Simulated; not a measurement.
# C₄H₁₁B: a spread of methods and bases

How do the results and run time of C₄H₁₁B respond when the settings are drawn wide?

Computed with an electronic-structure code, Gaussian basis. Level: the settings change from run to run.

## (1) The geometry

The structure was relaxed beforehand with PBE0-D4 in a triple-zeta def2 set.

SMILES `CBC(C)C`, 16 atoms, charge 0, spin multiplicity 1.

Atoms are counted from 1 here; the program's logs count them from 0.

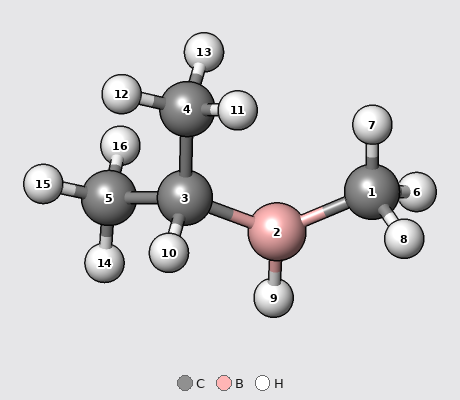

The structure; carbon grey, boron pink, hydrogen white; atoms are numbered from 1 in the order of the file.

## (2) B2GP-PLYP/pcseg-2

Set apart from the defaults: atoms shaken by 0.03 Å, high accuracy, the search for lower states set to full.

Input file in.yaml:

```yaml
crystal:
  periodic: [false, false, false]
  atoms:
    - {symbol: C, position_ang: [-1.180609, -1.611143, -0.769391]}
    - {symbol: B, position_ang: [-0.515210, -0.923911, 0.435272]}
    - {symbol: C, position_ang: [0.550963, 0.152718, 0.294673]}
    - {symbol: C, position_ang: [0.803949, 0.871388, -1.024977]}
    - {symbol: C, position_ang: [0.295836, 1.316243, 1.432034]}
    - {symbol: H, position_ang: [-2.287423, -1.902483, -0.588715]}
    - {symbol: H, position_ang: [-1.149385, -1.052124, -1.740612]}
    - {symbol: H, position_ang: [-0.732853, -2.619918, -0.907718]}
    - {symbol: H, position_ang: [-0.789679, -1.403506, 1.527735]}
    - {symbol: H, position_ang: [1.474043, -0.350891, 0.518814]}
    - {symbol: H, position_ang: [0.930075, 0.076445, -1.858320]}
    - {symbol: H, position_ang: [1.592203, 1.534984, -1.023742]}
    - {symbol: H, position_ang: [-0.158027, 1.394001, -1.355872]}
    - {symbol: H, position_ang: [0.321045, 0.798851, 2.388166]}
    - {symbol: H, position_ang: [1.206332, 1.900708, 1.449819]}
    - {symbol: H, position_ang: [-0.552642, 1.858691, 1.229545]}
basis:
  gaussian: {orbitals: pcseg-2}
hamiltonian: {xc: {name: B2GP-PLYP}}
accuracy: high
scf: {lower_state_search: full}
output: {forces: true}
```

The run is started by

```
$ dft run in.yaml --threads 2 --pin off --events-out ev --progress --plain --max-ram 32768MiB --backend cpu
```

Output, cut to the lines that bear on the results:

```text
Functional definition: B2GP-PLYP
  name "B2GP-PLYP"
  cite "Karton, Tarnopolsky, Lamère, Schatz & Martin, J. Phys. Chem. A 112, 12868 (2008) doi:10.1021/jp801805p"
  cite "Becke, Phys. Rev. A 38, 3098 (1988) doi:10.1103/PhysRevA.38.3098"
  cite "Lee, Yang & Parr, Phys. Rev. B 37, 785 (1988) doi:10.1103/PhysRevB.37.785"
[...]
5741 factors; integrals over basis functions are off by at most 3.0e-8 eV
[...]
mean field -4989.66545960 eV, -183.3668235234 hartree, gradient 4.2e-8 eV, S^2 0.000000; 0 other end points of the search recorded, 0 dependent functions left out
5 core orbitals not correlated: weight in the atoms' cores, before any rotation towards them, 1.000 or more for the frozen orbitals, at most 0.000 for the correlated occupied ones
reference -4989.66548505 eV, -183.3668244590 hartree; 15, 15 occupied and 284, 284 virtual orbitals, 5741 factors
second order -25.23553679 eV of doubles, -0.00000000 eV of singles
[...]
Total energy: -4998.75027830 eV, -183.7006844528 hartree
Atom 0 at    -1.180609    -1.611143    -0.769391 Å, force    -2.291728    -0.736268    -1.196895 eV/Å
Atom 1 at    -0.515210    -0.923911     0.435272 Å, force    -0.561499    -1.185590     0.314369 eV/Å
Atom 2 at     0.550963     0.152718     0.294673 Å, force    -0.075981     2.990474     1.081724 eV/Å
Atom 3 at     0.803949     0.871388    -1.024977 Å, force    -3.816757    -2.823388    -2.288672 eV/Å
Atom 4 at     0.295836     1.316243     1.432034 Å, force     3.426700    -3.456389    -0.377430 eV/Å
Atom 5 at    -2.287423    -1.902483    -0.588715 Å, force     1.706631     0.626896    -0.154724 eV/Å
Atom 6 at    -1.149385    -1.052124    -1.740612 Å, force     0.115409    -0.668942     0.883349 eV/Å
Atom 7 at    -0.732853    -2.619918    -0.907718 Å, force     0.037975     0.620521    -0.006152 eV/Å
Atom 8 at    -0.789679    -1.403506     1.527735 Å, force     0.289068     0.485376    -0.407934 eV/Å
Atom 9 at     1.474043    -0.350891     0.518814 Å, force     0.587391    -0.278833     0.694393 eV/Å
Atom 10 at     0.930075     0.076445    -1.858320 Å, force     0.205932     1.415584     1.231742 eV/Å
Atom 11 at     1.592203     1.534984    -1.023742 Å, force     1.638595     1.312395     0.089413 eV/Å
Atom 12 at    -0.158027     1.394001    -1.355872 Å, force     1.413068    -0.349112     0.487762 eV/Å
Atom 13 at     0.321045     0.798851     2.388166 Å, force    -0.687549     0.252105     0.116283 eV/Å
Atom 14 at     1.206332     1.900708     1.449819 Å, force    -0.173633     0.616010    -0.209506 eV/Å
Atom 15 at    -0.552642     1.858691     1.229545 Å, force    -1.813621     1.179161    -0.257723 eV/Å
Dipole moment:     0.062230     0.017551    -0.049435 e Å
```

It took 4.4 min on 2 threads, shared host; peak memory 3.1 GiB.

Largest force 5.270 eV/Å, dipole 0.39 D.

## (3) CAM-B3LYP/STO-3G

Options: atoms shaken by 0.15 Å, high accuracy.

Input file in.yaml:

```yaml
crystal:
  periodic: [false, false, false]
  atoms:
    - {symbol: C, position_ang: [-1.195318, -1.363899, -0.612813]}
    - {symbol: B, position_ang: [-0.439848, -0.928470, 0.219464]}
    - {symbol: C, position_ang: [0.527221, -0.022207, 0.331630]}
    - {symbol: C, position_ang: [0.946132, 0.823480, -0.878116]}
    - {symbol: C, position_ang: [0.511716, 1.124271, 1.483485]}
    - {symbol: H, position_ang: [-2.154368, -1.991499, -0.635149]}
    - {symbol: H, position_ang: [-1.109263, -1.105261, -1.970839]}
    - {symbol: H, position_ang: [-0.653767, -2.921986, -0.829817]}
    - {symbol: H, position_ang: [-0.552416, -1.392608, 1.701815]}
    - {symbol: H, position_ang: [1.549927, -0.163171, 0.442759]}
    - {symbol: H, position_ang: [1.198669, -0.018313, -2.099142]}
    - {symbol: H, position_ang: [1.804612, 1.487130, -0.986292]}
    - {symbol: H, position_ang: [-0.083842, 1.373366, -1.486658]}
    - {symbol: H, position_ang: [0.224037, 0.754860, 2.157883]}
    - {symbol: H, position_ang: [1.070825, 2.222183, 1.422555]}
    - {symbol: H, position_ang: [-0.523839, 1.801269, 1.353789]}
basis:
  gaussian: {orbitals: STO-3G}
hamiltonian: {xc: {name: CAM-B3LYP}}
accuracy: high
output: {forces: true}
```

Same command.

Output, cut to the lines that bear on the results:

```text
Functional definition: CAM-B3LYP
  name "CAM-B3LYP"
  cite "Yanai, Tew & Handy, Chem. Phys. Lett. 393, 51 (2004) doi:10.1016/j.cplett.2004.06.011"
  cite "Iikura, Tsuneda, Yanai & Hirao, J. Chem. Phys. 115, 3540 (2001) doi:10.1063/1.1383587"
  cite "Becke, Phys. Rev. A 38, 3098 (1988) doi:10.1103/PhysRevA.38.3098"
  cite "Lee, Yang & Parr, Phys. Rev. B 37, 785 (1988) doi:10.1103/PhysRevB.37.785"
  cite "Vosko, Wilk & Nusair, Can. J. Phys. 58, 1200 (1980) doi:10.1139/p80-159"
[...]
  # Exact exchange under (alpha + beta erf(omega r))/r, Becke's under what is left of 1/r.
[...]
795 factors; integrals over basis functions are off by at most 4.4e-9 eV
330 factors; integrals over basis functions are off by at most 9.3e-10 eV
[...]
mean field -4922.30967039 eV, -180.8915439254 hartree, gradient 2.8e-8 eV, S^2 0.000000; 0 other end points of the search recorded, 0 dependent functions left out
[...]
Atom 6 at    -1.109263    -1.105261    -1.970839 Å, force    -0.158967    -0.402145     5.522094 eV/Å
Atom 7 at    -0.653767    -2.921986    -0.829817 Å, force    -0.779994     5.174477     1.158929 eV/Å
Atom 8 at    -0.552416    -1.392608     1.701815 Å, force    -0.223292     0.906372    -4.787183 eV/Å
Atom 9 at     1.549927    -0.163171     0.442759 Å, force     2.678253    -3.504387     1.778209 eV/Å
Atom 10 at     1.198669    -0.018313    -2.099142 Å, force    -0.718649     2.877451     5.355792 eV/Å
Atom 11 at     1.804612     1.487130    -0.986292 Å, force     0.272142     0.324138     1.281482 eV/Å
Atom 12 at    -0.083842     1.373366    -1.486658 Å, force     4.012856    -1.386286     2.899495 eV/Å
Atom 13 at     0.224037     0.754860     2.157883 Å, force    -6.268872   -11.101466    22.242658 eV/Å
Atom 14 at     1.070825     2.222183     1.422555 Å, force     0.246056    -4.851790     0.624563 eV/Å
Atom 15 at    -0.523839     1.801269     1.353789 Å, force     2.194330    -2.567140    -0.546502 eV/Å
Dipole moment:    -0.028950    -0.193487    -0.223496 e Å
```

It took 5.5 s on 2 threads, shared host.

Largest force 31.099 eV/Å, dipole 1.43 D.

## (4) r2SCAN0/pcseg-2

Set apart from the defaults: atoms shaken by 0.03 Å, D4 dispersion, the search for lower states set to off.

Input file in.yaml:

```yaml
crystal:
  periodic: [false, false, false]
  atoms:
    - {symbol: C, position_ang: [-1.211910, -1.676081, -0.757981]}
    - {symbol: B, position_ang: [-0.516698, -0.974253, 0.353361]}
    - {symbol: C, position_ang: [0.576275, 0.181431, 0.279040]}
    - {symbol: C, position_ang: [0.796986, 0.793886, -1.062829]}
    - {symbol: C, position_ang: [0.358129, 1.268336, 1.390947]}
    - {symbol: H, position_ang: [-2.273174, -1.875012, -0.585172]}
    - {symbol: H, position_ang: [-1.192667, -1.064176, -1.755718]}
    - {symbol: H, position_ang: [-0.691559, -2.654934, -0.929423]}
    - {symbol: H, position_ang: [-0.737555, -1.395239, 1.474387]}
    - {symbol: H, position_ang: [1.481792, -0.379700, 0.595766]}
    - {symbol: H, position_ang: [0.997764, 0.072168, -1.808629]}
    - {symbol: H, position_ang: [1.582072, 1.526258, -1.014069]}
    - {symbol: H, position_ang: [-0.125144, 1.389177, -1.383997]}
    - {symbol: H, position_ang: [0.263147, 0.772631, 2.381445]}
    - {symbol: H, position_ang: [1.206271, 1.938630, 1.449277]}
    - {symbol: H, position_ang: [-0.528213, 1.816713, 1.179362]}
basis:
  gaussian: {orbitals: pcseg-2}
hamiltonian: {xc: {name: r2SCAN0}, dispersion: d4}
scf: {lower_state_search: off}
output: {forces: true}
```

Same command.

Output, cut to the lines that bear on the results:

```text
Functional definition: r2SCAN0
  name "r2SCAN0"
  cite "Bursch, Neugebauer, Ehlert & Grimme, J. Chem. Phys. 156, 134105 (2022) doi:10.1063/5.0086040"
  cite "Furness, Kaplan, Ning, Perdew & Sun, J. Phys. Chem. Lett. 11, 8208 (2020) doi:10.1021/acs.jpclett.0c02405"
  cite "Furness, Kaplan, Ning, Perdew & Sun, J. Phys. Chem. Lett. 11, 9248 (2020) doi:10.1021/acs.jpclett.0c03077"
  parent r2scan
[...]
1390 factors; their error is unknown
[...]
mean field -5001.68090047 eV, -183.8083828311 hartree, gradient 5.4e-6 eV, S^2 0.000000; 0 other end points of the search recorded, 0 dependent functions left out
[...]
reference -5001.68091580 eV, -183.8083833944 hartree; 20, 20 occupied and 284, 284 virtual orbitals, 1390 factors
Total energy: -5001.76790553 eV, -183.8115802082 hartree
Atom 0 at    -1.211910    -1.676081    -0.757981 Å, force    -0.679870     0.283568    -3.678848 eV/Å
[...]
Atom 8 at    -0.737555    -1.395239     1.474387 Å, force     0.093805     0.181722    -0.209404 eV/Å
Atom 9 at     1.481792    -0.379700     0.595766 Å, force    -0.187458     0.181763    -0.185608 eV/Å
Atom 10 at     0.997764     0.072168    -1.808629 Å, force     0.274940    -0.605953    -0.816757 eV/Å
Atom 11 at     1.582072     1.526258    -1.014069 Å, force     0.512612     0.195050    -0.203303 eV/Å
Atom 12 at    -0.125144     1.389177    -1.383997 Å, force     1.129986    -0.906529     0.341692 eV/Å
Atom 13 at     0.263147     0.772631     2.381445 Å, force    -0.071302     0.430151    -0.704948 eV/Å
Atom 14 at     1.206271     1.938630     1.449277 Å, force     0.053192     0.177629    -0.122644 eV/Å
Atom 15 at    -0.528213     1.816713     1.179362 Å, force    -0.645159     0.543819    -0.030271 eV/Å
Dipole moment:     0.019224    -0.027021    -0.097100 e Å
Checks for a lower state left out: stability, starts, cluster_reference, orbital_swaps, neighbouring_geometries, increment
```

Run time: 19 s. Hardware: 2 threads, shared host; peak memory 0.93 GiB.

Largest force 3.752 eV/Å, dipole 0.49 D.

## (5) revPBE/def2-mTZVP

Set apart from the defaults: D3(BJ) dispersion, relativity set to none.

Input file in.yaml:

```yaml
crystal:
  periodic: [false, false, false]
  atoms:
    - {symbol: C, position_ang: [-1.216832, -1.632713, -0.788326]}
    - {symbol: B, position_ang: [-0.512744, -0.945153, 0.418690]}
    - {symbol: C, position_ang: [0.559075, 0.193427, 0.324463]}
    - {symbol: C, position_ang: [0.763963, 0.826231, -1.046195]}
    - {symbol: C, position_ang: [0.377292, 1.255609, 1.411806]}
    - {symbol: H, position_ang: [-2.262741, -1.871559, -0.573832]}
    - {symbol: H, position_ang: [-1.150807, -1.105016, -1.741499]}
    - {symbol: H, position_ang: [-0.729967, -2.611399, -0.920263]}
    - {symbol: H, position_ang: [-0.752404, -1.365710, 1.523069]}
    - {symbol: H, position_ang: [1.480809, -0.363009, 0.585369]}
    - {symbol: H, position_ang: [0.974022, 0.078470, -1.814599]}
    - {symbol: H, position_ang: [1.596240, 1.536648, -1.039121]}
    - {symbol: H, position_ang: [-0.128283, 1.376439, -1.361141]}
    - {symbol: H, position_ang: [0.291202, 0.805968, 2.403357]}
    - {symbol: H, position_ang: [1.217431, 1.956158, 1.426234]}
    - {symbol: H, position_ang: [-0.529256, 1.842908, 1.236090]}
basis:
  gaussian: {orbitals: def2-mTZVP}
hamiltonian: {xc: {name: revPBE}, dispersion: d3bj, pseudopotentials: {relativity: none}}
```

The command is unchanged.

Output:

```text
Functional definition: revPBE
  name "revPBE"
  cite "Zhang & Yang, Phys. Rev. Lett. 80, 890 (1998) doi:10.1103/PhysRevLett.80.890"
  cite "Perdew, Burke & Ernzerhof, Phys. Rev. Lett. 77, 3865 (1996) doi:10.1103/PhysRevLett.77.3865"
  parameter kappa = 1.245
  parameter beta = 0.06672455060314922
  exchange = pbe_x(kappa = kappa, mu = beta*pi^2/3)
  correlation = pbe_c(beta = beta)
1394 factors; their error is unknown
mean field evaluation 1: about -4983.4038 eV, gradient 9.2e1 eV
mean field evaluation 2: about -4948.4901 eV, gradient 1.4e2 eV
mean field evaluation 4: about -5003.2488 eV, gradient 1.2e1 eV
mean field evaluation 8: about -5003.5534 eV, gradient 3.8e-1 eV
mean field evaluation 16: about -5003.4537 eV, gradient 1.2e-3 eV
mean field -5003.45374314 eV, -183.8735335975 hartree, gradient 2.2e-5 eV, S^2 0.000000; 0 other end points of the search recorded, 0 dependent functions left out
reference -5003.45380852 eV, -183.8735360005 hartree; 20, 20 occupied and 108, 108 virtual orbitals, 1394 factors
Total energy: -5004.25250374 eV, -183.9028875084 hartree
```

Wall time 4.1 s (2 threads, shared host).

(Part 1 of 2 ends here.)
